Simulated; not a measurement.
## Geometry relaxation of YSn$_{2}$Os$_{2}$ (part 1 of 2)

System: YSn$_{2}$Os$_{2}$ (5 atoms in the cell).
Method: DFT PBEsol, scalar-relativistic, plane waves, PAW, no spin polarisation.

The structure was made by swapping elements on the sites of another compound; it need not be a known phase. It belongs to a series of runs on one base structure; here: Si -> Sn on all its sites, cell and atoms relaxed. Figures and captions count atoms from 1; the log counts them from 0 in places.

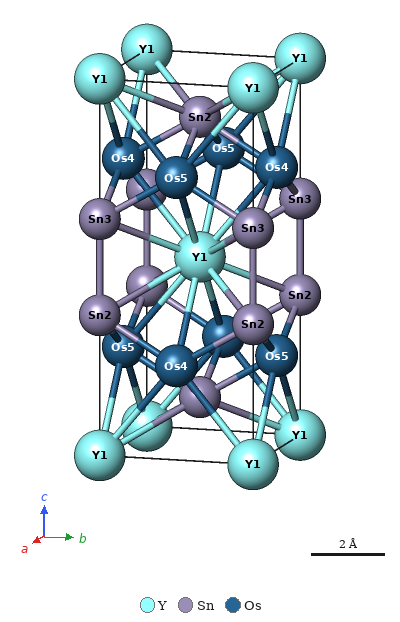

**Figure 1.** The structure as given in the input (ball-and-stick view of the cell 2 times as large as that of the calculation, set on its symmetry axes, seen slightly off an axis; atoms are numbered from 1 in the order of the input). An atom can appear more than once, as a periodic image.

## Summary

- outcome: converged
- space group (tolerance 0.01 Å): I4/mmm (139)
- electrons treated: 71
- free energy: −38196.2317 eV
- Fermi energy: 15.155 eV
- gap on the k-point mesh: none (metallic)
- pressure: 0.00 GPa
- final volume: 104.51 Å³
- largest force (length of the vector) at the end: 0.001 eV/Å
- final cell: a = 6.228 Å, b = 6.228 Å, c = 6.228 Å, α = 138.62°, β = 138.62°, γ = 59.96°
- hardware: 1 thread of Arm Neoverse V2, 24 GiB of memory available, shared host
- wall time: 3.1 min
- peak memory: 0.8 GiB

## Notes

Spin–orbit coupling is left out, which matters for Os.

## Input file
```yaml
crystal:
  lattice:
    - [-2.2210354515, 2.2210354515, 5.3131042782]
    - [2.2210354515, -2.2210354515, 5.3131042782]
    - [2.2210354515, 2.2210354515, -5.3131042782]
  atoms:
    - { symbol: "Y", position: [0.0, 0.0, 0.0] }
    - { symbol: Sn, position: [0.372237291, 0.372237291, 0.0] }
    - { symbol: Sn, position: [0.627762709, 0.627762709, 0.0] }
    - { symbol: Os, position: [0.75, 0.25, 0.5] }
    - { symbol: Os, position: [0.25, 0.75, 0.5] }
basis:
  ecutwfc: 420
kpoints:
  mp_grid: { grid: [12, 12, 12] }
hamiltonian:
  xc: pbesol
scf:
  occupations: { method: gaussian, width: 0.1 }
output:
  forces: true
  stress: true
  eigenvalues: true
relax:
  adjacent_minimum: "off"
  f_tol: 0.01
  max_steps: 60
  cell: { stress_tol: 0.1 }
```

Launched with:
```bash
dft run input.yaml --threads 1 --pin off --max-ram 2560MiB --backend cpu --events-out ev --progress --plain --runs-dir out
```

## What the program printed
```
Engine: dft, aarch64-unknown-linux-gnu
Pseudopotentials: kind: paw
Pseudopotential: Y, paw, valence charge 11, recommended cutoff 420 eV (normal), Y.paw
Pseudopotential: Sn, paw, valence charge 14, recommended cutoff 420 eV (normal), Sn.paw
Pseudopotential: Os, paw, valence charge 16, recommended cutoff 420 eV (normal), Os.paw
Functional definition: PBEsol
  exchange = pbesol_x
  correlation = pbesol_c
Crystal: 5 atoms, lattice volume = 104.838 Å³
Basis set: ecut = 420 eV, 2081 PW (Γ), exchange–correlation on 90×90×90 points (8 copies of the dense FFT grid, shifted against one another)
Bands: 43, of which v1, the nominal top of the filled ones, is band 36 counted from 1 (35 counted from 0)
Symmetry: 16 space group operations
Space group: I4/mmm (ITA 139), of the structure as read, at distance tolerance 4.7e-5 Å
k-points: 163 of 1728
Non-local potential: Y, projectors of the file, l = 0: 3, l = 1: 2, l = 2: 2, l = 3: 1
Non-local potential: Sn, projectors of the file, l = 0: 2, l = 1: 2, l = 2: 2, l = 3: 2
Non-local potential: Os, projectors of the file, l = 0: 3, l = 1: 2, l = 2: 2, l = 3: 1
PAW form: soft (Blöchl's): semilocal exchange-correlation on the pseudo side does not see the compensation charge
PAW frozen core: Y, regenerated for the run's functional, and the local potential with it (the file was generated under x = pbe(κ = 0.804, μ = 0.2195149727645171), c = pbe(β = 0.06672455060314922))
PAW frozen core: Sn, regenerated for the run's functional, and the local potential with it (the file was generated under x = pbe(κ = 0.804, μ = 0.2195149727645171), c = pbe(β = 0.06672455060314922))
PAW frozen core: Os, regenerated for the run's functional, and the local potential with it (the file was generated under x = pbe(κ = 0.804, μ = 0.2195149727645171), c = pbe(β = 0.06672455060314922))
PAW one-centre angular grid: Y, 590 points (default); XC on 64 Gauss nodes
PAW one-centre angular grid: Sn, 590 points (default); XC on 64 Gauss nodes
PAW one-centre angular grid: Os, 590 points (default); XC on 64 Gauss nodes
Initial density: superposition of atomic densities (neutral atoms: chi_scale 0, normalization atom), corrected by the library's trained network
Initial wavefunctions: pseudopotential atomic-orbital guess
Functional: x = pbesol(κ = 0.804, μ = 0.12345679012345678), c = pbesol(β = 0.046)
SCF iter   1: F=—  HF=-38196.232101 eV  |F-HF|=—  |Δ(HF+E_count)|=         —  Δρ=5.36e-3  dr2=4.97e-2  ethr=1.77e-3  ⟨swp⟩=6.2  Hψ=26723  notcnv=0
preconditioner: auto → Kerker (q_TF=auto, 2.557 Å⁻¹)  [metal: Δε(μ)=0.019 eV  Ē_g=14.555 eV  σ=0.100 eV  W_gap=0.10  n_scr=32 (ndim 8)  ℏωp=26.4 eV  f_vac=0.000  D(μ)=3.93/eV (n_scr^D=32)]
SCF iter   2: F=—  HF=-38196.227321 eV  |F-HF|=—  |Δ(HF+E_count)|=   4.78e-3  Δρ=2.69e-3  dr2=1.46e-2  ethr=7.00e-5  ⟨swp⟩=1.0  Hψ=8320  notcnv=0  defer=1
SCF iter   3: F=—  HF=-38196.225657 eV  |F-HF|=—  |Δ(HF+E_count)|=   1.66e-3  Δρ=4.70e-4  dr2=4.67e-4  ethr=2.06e-5  ⟨swp⟩=2.3  Hψ=8885  notcnv=0  defer=1
SCF iter   4: F=—  HF=-38196.225591 eV  |F-HF|=—  |Δ(HF+E_count)|=   6.68e-5  Δρ=1.27e-4  dr2=3.26e-5  ethr=6.58e-7  ⟨swp⟩=2.1  Hψ=8796  notcnv=0  defer=1
SCF iter   5: F=—  HF=-38196.225676 eV  |F-HF|=—  |Δ(HF+E_count)|=   8.57e-5  Δρ=3.28e-5  dr2=1.50e-6  ethr=4.59e-8  ⟨swp⟩=2.0  Hψ=8294  notcnv=0  defer=1
SCF iter   6: F=—  HF=-38196.225676 eV  |F-HF|=—  |Δ(HF+E_count)|=   5.39e-8  Δρ=8.37e-6  dr2=1.33e-7  ethr=2.12e-9  ⟨swp⟩=2.2  Hψ=9280  notcnv=0  defer=1
SCF iter   7: F=-38196.225676 eV  HF=-38196.225676 eV  |F-HF|=9.59e-9  |Δ(HF+E_count)|=   2.08e-8  Δρ=2.57e-6  dr2=1.24e-8  ethr=1.41e-10  ⟨swp⟩=8.8  Hψ=25796  notcnv=0
SCF 1 converged in 7 iterations: F = -38196.225676 eV  dr2 = 1.24e-8
  greatest PAW one-centre occupation: 1.000 electrons in one spin orbital (limit 2), on the Os atom at site 4 (counted from 0), in its partial waves of l = 0
relax step   1: F+E_penalty+E_count = -38196.22567630 eV  Δ(F+E_penalty+E_count) = +0.000e0 eV  max|allowed force component| = 8.159e-2 eV/Å  Δτ_max = 0.0000 Å  P = +0.075 GPa  Ω = 104.838 Å³  (7 SCF iters, dr2 threshold 1.00e-7 eV, accepted)
Crystal: 5 atoms, lattice volume = 104.682 Å³
Initial density: handed on by an earlier stage of this run
Initial wavefunctions: those handed on with the density
iter 1 solved again at ethr=2.19e-5 eV; its pass at ethr=3.10e-3 eV (dr2=1.55e-2 eV) is discarded
SCF iter   1: F=—  HF=-38196.232259 eV  |F-HF|=—  |Δ(HF+E_count)|=         —  Δρ=2.26e-3  dr2=1.44e-2  ethr=2.19e-5  ⟨swp⟩=1.1  Hψ=32549  notcnv=0
preconditioner: auto → Kerker (q_TF=auto, 2.557 Å⁻¹)  [metal: Δε(μ)=0.003 eV  Ē_g=14.593 eV  σ=0.100 eV  W_gap=0.02  n_scr=32 (ndim 8)  ℏωp=26.4 eV  f_vac=0.000  D(μ)=4.16/eV (n_scr^D=32)]
SCF iter   2: F=—  HF=-38196.230989 eV  |F-HF|=—  |Δ(HF+E_count)|=   1.27e-3  Δρ=1.14e-3  dr2=4.28e-3  ethr=2.02e-5  ⟨swp⟩=1.0  Hψ=7009  notcnv=0
SCF iter   3: F=—  HF=-38196.230419 eV  |F-HF|=—  |Δ(HF+E_count)|=   5.70e-4  Δρ=1.79e-4  dr2=1.16e-4  ethr=6.02e-6  ⟨swp⟩=1.3  Hψ=7105  notcnv=0
SCF iter   4: F=—  HF=-38196.230487 eV  |F-HF|=—  |Δ(HF+E_count)|=   6.85e-5  Δρ=6.05e-5  dr2=4.46e-6  ethr=1.63e-7  ⟨swp⟩=2.0  Hψ=8932  notcnv=0
iter 5 did not close the SCF: its close was put off for the readings that it lacked (scf_convergence_deferred on its scf_iter line)
SCF iter   5: F=-38196.230485 eV  HF=-38196.230486 eV  |F-HF|=1.91e-7  |Δ(HF+E_count)|=   1.73e-6  Δρ=1.79e-5  dr2=4.29e-7  ethr=6.28e-9  ⟨swp⟩=2.0  Hψ=10821  notcnv=0
SCF iter   6: F=-38196.230486 eV  HF=-38196.230486 eV  |F-HF|=6.73e-9  |Δ(HF+E_count)|=   5.54e-8  Δρ=4.51e-6  dr2=2.18e-8  ethr=6.05e-10  ⟨swp⟩=4.3  Hψ=26629  notcnv=0
SCF 2 converged in 6 iterations: F = -38196.230486 eV  dr2 = 2.18e-8
relax step   2: F+E_penalty+E_count = -38196.23048557 eV  Δ(F+E_penalty+E_count) = -4.809e-3 eV  max|allowed force component| = 4.983e-3 eV/Å  Δτ_max = 0.0123 Å  P = -0.023 GPa  Ω = 104.682 Å³  energy of the carried Pulay correction = +7.951e-5 eV  (6 SCF iters, dr2 threshold 5.00e-7 eV, accepted)
Crystal: 5 atoms, lattice volume = 104.499 Å³
Basis set: ecut = 420 eV, 2067 PW (Γ), exchange–correlation on 90×90×90 points (8 copies of the dense FFT grid, shifted against one another)
iter 1 solved again at ethr=1.38e-5 eV; its pass at ethr=3.10e-3 eV (dr2=9.83e-3 eV) is discarded
SCF iter   1: F=—  HF=-38196.232632 eV  |F-HF|=—  |Δ(HF+E_count)|=         —  Δρ=1.74e-3  dr2=8.86e-3  ethr=1.38e-5  ⟨swp⟩=1.9  Hψ=33332  notcnv=0
preconditioner: auto → Kerker (q_TF=auto, 2.558 Å⁻¹)  [metal: Δε(μ)=0.003 eV  Ē_g=14.599 eV  σ=0.100 eV  W_gap=0.02  n_scr=32 (ndim 8)  ℏωp=26.4 eV  f_vac=0.000  D(μ)=4.23/eV (n_scr^D=32)]
SCF iter   2: F=—  HF=-38196.231881 eV  |F-HF|=—  |Δ(HF+E_count)|=   7.51e-4  Δρ=8.87e-4  dr2=2.73e-3  ethr=1.25e-5  ⟨swp⟩=1.0  Hψ=7009  notcnv=0
SCF iter   3: F=—  HF=-38196.231522 eV  |F-HF|=—  |Δ(HF+E_count)|=   3.58e-4  Δρ=1.45e-4  dr2=6.68e-5  ethr=3.85e-6  ⟨swp⟩=1.3  Hψ=7092  notcnv=0
SCF iter   4: F=—  HF=-38196.231600 eV  |F-HF|=—  |Δ(HF+E_count)|=   7.75e-5  Δρ=3.99e-5  dr2=1.79e-6  ethr=9.40e-8  ⟨swp⟩=2.0  Hψ=8917  notcnv=0
iter 5 did not close the SCF: its close was put off for the readings that it lacked (scf_convergence_deferred on its scf_iter line)
SCF iter   5: F=-38196.231599 eV  HF=-38196.231599 eV  |F-HF|=1.05e-7  |Δ(HF+E_count)|=   5.46e-7  Δρ=1.16e-5  dr2=1.81e-7  ethr=2.52e-9  ⟨swp⟩=2.0  Hψ=10920  notcnv=0
SCF iter   6: F=-38196.231599 eV  HF=-38196.231599 eV  |F-HF|=4.24e-9  |Δ(HF+E_count)|=   3.37e-8  Δρ=3.10e-6  dr2=1.17e-8  ethr=2.55e-10  ⟨swp⟩=3.9  Hψ=27194  notcnv=0
SCF 3 converged in 6 iterations: F = -38196.231599 eV  dr2 = 1.17e-8
relax step   3: F+E_penalty+E_count = -38196.23159928 eV  Δ(F+E_penalty+E_count) = -1.114e-3 eV  max|allowed force component| = 8.196e-2 eV/Å  Δτ_max = 0.0058 Å  P = +0.126 GPa  Ω = 104.499 Å³  energy of the carried Pulay correction = +1.731e-4 eV  (6 SCF iters, dr2 threshold 2.32e-7 eV, accepted)
Crystal: 5 atoms, lattice volume = 104.498 Å³
iter 1 solved again at ethr=1.57e-6 eV; its pass at ethr=3.10e-3 eV (dr2=1.12e-3 eV) is discarded
SCF iter   1: F=—  HF=-38196.231890 eV  |F-HF|=—  |Δ(HF+E_count)|=         —  Δρ=6.55e-4  dr2=1.11e-3  ethr=1.57e-6  ⟨swp⟩=2.0  Hψ=27024  notcnv=0
preconditioner: auto → Kerker (q_TF=auto, 2.558 Å⁻¹)  [metal: Δε(μ)=0.004 eV  Ē_g=14.602 eV  σ=0.100 eV  W_gap=0.02  n_scr=32 (ndim 8)  ℏωp=26.4 eV  f_vac=0.000  D(μ)=4.22/eV (n_scr^D=32)]
SCF iter   2: F=—  HF=-38196.231788 eV  |F-HF|=—  |Δ(HF+E_count)|=   1.02e-4  Δρ=3.22e-4  dr2=3.23e-4  ethr=1.56e-6  ⟨swp⟩=1.0  Hψ=7009  notcnv=0
SCF iter   3: F=—  HF=-38196.231837 eV  |F-HF|=—  |Δ(HF+E_count)|=   4.91e-5  Δρ=4.66e-5  dr2=5.99e-6  ethr=4.55e-7  ⟨swp⟩=1.4  Hψ=7161  notcnv=0
iter 4 did not close the SCF: its close was put off for the readings that it lacked (scf_convergence_deferred on its scf_iter line)
SCF iter   4: F=-38196.231837 eV  HF=-38196.231837 eV  |F-HF|=1.39e-7  |Δ(HF+E_count)|=   4.26e-7  Δρ=1.36e-5  dr2=2.29e-7  ethr=8.44e-9  ⟨swp⟩=2.0  Hψ=9028  notcnv=0
iter 5 did not close the SCF: its close was put off for the readings that it lacked (scf_convergence_deferred on its scf_iter line)
SCF iter   5: F=-38196.231837 eV  HF=-38196.231837 eV  |F-HF|=1.00e-8  |Δ(HF+E_count)|=   6.05e-8  Δρ=3.15e-6  dr2=1.73e-8  ethr=3.23e-10  ⟨swp⟩=2.0  Hψ=10817  notcnv=0
SCF iter   6: F=-38196.231837 eV  HF=-38196.231837 eV  |F-HF|=3.13e-10  |Δ(HF+E_count)|=   2.07e-9  Δρ=8.14e-7  dr2=7.31e-10  ethr=2.43e-11  ⟨swp⟩=2.1  Hψ=20490  notcnv=0
SCF 4 converged in 6 iterations: F = -38196.231837 eV  dr2 = 7.31e-10
relax step   4: F+E_penalty+E_count = -38196.23183692 eV  Δ(F+E_penalty+E_count) = -2.376e-4 eV  max|allowed force component| = 3.040e-2 eV/Å  Δτ_max = 0.0050 Å  P = -0.048 GPa  Ω = 104.498 Å³  energy of the carried Pulay correction = +1.735e-4 eV  (6 SCF iters, dr2 threshold 4.20e-7 eV, accepted)
Crystal: 5 atoms, lattice volume = 104.505 Å³
iter 1 solved again at ethr=3.53e-7 eV; its pass at ethr=3.10e-3 eV (dr2=2.51e-4 eV) is discarded
SCF iter   1: F=—  HF=-38196.231818 eV  |F-HF|=—  |Δ(HF+E_count)|=         —  Δρ=2.94e-4  dr2=2.41e-4  ethr=3.53e-7  ⟨swp⟩=3.0  Hψ=30353  notcnv=0
preconditioner: auto → Kerker (q_TF=auto, 2.558 Å⁻¹)  [metal: Δε(μ)=0.006 eV  Ē_g=14.605 eV  σ=0.100 eV  W_gap=0.03  n_scr=32 (ndim 8)  ℏωp=26.4 eV  f_vac=0.000  D(μ)=4.20/eV (n_scr^D=32)]
SCF iter   2: F=—  HF=-38196.231809 eV  |F-HF|=—  |Δ(HF+E_count)|=   9.26e-6  Δρ=1.42e-4  dr2=6.83e-5  ethr=3.39e-7  ⟨swp⟩=1.0  Hψ=7009  notcnv=0
SCF iter   3: F=—  HF=-38196.231799 eV  |F-HF|=—  |Δ(HF+E_count)|=   1.05e-5  Δρ=2.27e-5  dr2=2.08e-6  ethr=9.62e-8  ⟨swp⟩=1.2  Hψ=7042  notcnv=0
SCF iter   4: F=—  HF=-38196.231879 eV  |F-HF|=—  |Δ(HF+E_count)|=   8.00e-5  Δρ=7.74e-6  dr2=9.20e-8  ethr=2.93e-9  ⟨swp⟩=2.3  Hψ=9258  notcnv=0
iter 5 did not close the SCF: its close was put off for the readings that it lacked (scf_convergence_deferred on its scf_iter line)
SCF iter   5: F=-38196.231879 eV  HF=-38196.231879 eV  |F-HF|=3.65e-9  |Δ(HF+E_count)|=   2.99e-8  Δρ=2.39e-6  dr2=7.66e-9  ethr=1.30e-10  ⟨swp⟩=2.0  Hψ=10721  notcnv=0
SCF iter   6: F=-38196.231879 eV  HF=-38196.231879 eV  |F-HF|=1.16e-10  |Δ(HF+E_count)|=   1.21e-9  Δρ=5.78e-7  dr2=3.48e-10  ethr=1.08e-11  ⟨swp⟩=2.4  Hψ=20926  notcnv=0
SCF 5 converged in 6 iterations: F = -38196.231879 eV  dr2 = 3.48e-10
relax step   5: F+E_penalty+E_count = -38196.23187870 eV  Δ(F+E_penalty+E_count) = -4.178e-5 eV  max|allowed force component| = 2.512e-4 eV/Å  Δτ_max = 0.0019 Å  P = +0.001 GPa  Ω = 104.505 Å³  energy of the carried Pulay correction = +1.697e-4 eV  (6 SCF iters, dr2 threshold 5.78e-8 eV, accepted)
Initial wavefunctions: pseudopotential atomic-orbital guess (no wavefunctions were taken with the density)
iter 1 solved again at ethr=6.26e-8 eV; its pass at ethr=3.10e-3 eV (dr2=4.44e-5 eV) is discarded
SCF iter   1: F=—  HF=-38196.231722 eV  |F-HF|=—  |Δ(HF+E_count)|=         —  Δρ=6.92e-5  dr2=2.05e-7  ethr=6.26e-8  ⟨swp⟩=4.0  Hψ=46432  notcnv=0
preconditioner: auto → Kerker (q_TF=auto, 2.558 Å⁻¹)  [metal: Δε(μ)=0.003 eV  Ē_g=14.605 eV  σ=0.100 eV  W_gap=0.02  n_scr=32 (ndim 8)  ℏωp=26.4 eV  f_vac=0.000  D(μ)=4.21/eV (n_scr^D=32)]
SCF iter   2: F=—  HF=-38196.231732 eV  |F-HF|=—  |Δ(HF+E_count)|=   1.08e-5  Δρ=3.53e-5  dr2=5.39e-8  ethr=2.89e-10  ⟨swp⟩=1.9  Hψ=9814  notcnv=0
iter 3 did not close the SCF: its close was put off for the readings that it lacked (scf_convergence_deferred on its scf_iter line)
SCF iter   3: F=-38196.231733 eV  HF=-38196.231733 eV  |F-HF|=1.02e-10  |Δ(HF+E_count)|=   5.57e-7  Δρ=8.76e-7  dr2=1.99e-10  ethr=7.59e-11  ⟨swp⟩=2.2  Hψ=12829  notcnv=0
iter 4 did not close the SCF: its close was put off for the readings that it lacked (scf_convergence_deferred on its scf_iter line)
SCF iter   4: F=-38196.231733 eV  HF=-38196.231733 eV  |F-HF|=7.28e-12  |Δ(HF+E_count)|=  1.31e-10  Δρ=1.84e-7  dr2=1.62e-11  ethr=1.00e-12  ⟨swp⟩=1.1  Hψ=7021  notcnv=0
iter 5 did not close the SCF: its close was put off for the readings that it lacked (scf_convergence_deferred on its scf_iter line)
SCF iter   5: F=-38196.231733 eV  HF=-38196.231733 eV  |F-HF|=7.28e-12  |Δ(HF+E_count)|=    0.00e0  Δρ=3.56e-8  dr2=1.78e-12  ethr=1.00e-12  ⟨swp⟩=1.0  Hψ=7009  notcnv=0
iter 6 did not close the SCF: its close was put off for the readings that it lacked (scf_convergence_deferred on its scf_iter line)
SCF iter   6: F=-38196.231733 eV  HF=-38196.231733 eV  |F-HF|=7.28e-12  |Δ(HF+E_count)|=    0.00e0  Δρ=1.18e-8  dr2=2.01e-13  ethr=1.00e-12  ⟨swp⟩=1.0  Hψ=7009  notcnv=0
SCF iter   7: F=-38196.231733 eV  HF=-38196.231733 eV  |F-HF|=2.18e-11  |Δ(HF+E_count)|=  1.46e-11  Δρ=1.94e-9  dr2=5.44e-15  ethr=1.00e-12  ⟨swp⟩=2.3  Hψ=16652  notcnv=0
SCF 6 converged in 7 iterations: F = -38196.231733 eV  dr2 = 5.44e-15
relax step   6: F+E_penalty+E_count = -38196.23173285 eV  Δ(F+E_penalty+E_count) = +1.459e-4 eV  max|allowed force component| = 5.145e-4 eV/Å  Δτ_max = 0.0000 Å  P = +0.001 GPa  Ω = 104.505 Å³  stress off target by 3.36e-3 GPa  SCF on the basis re-selected at this cell (its energy is not comparable with the rows above)  (7 SCF iters)
```
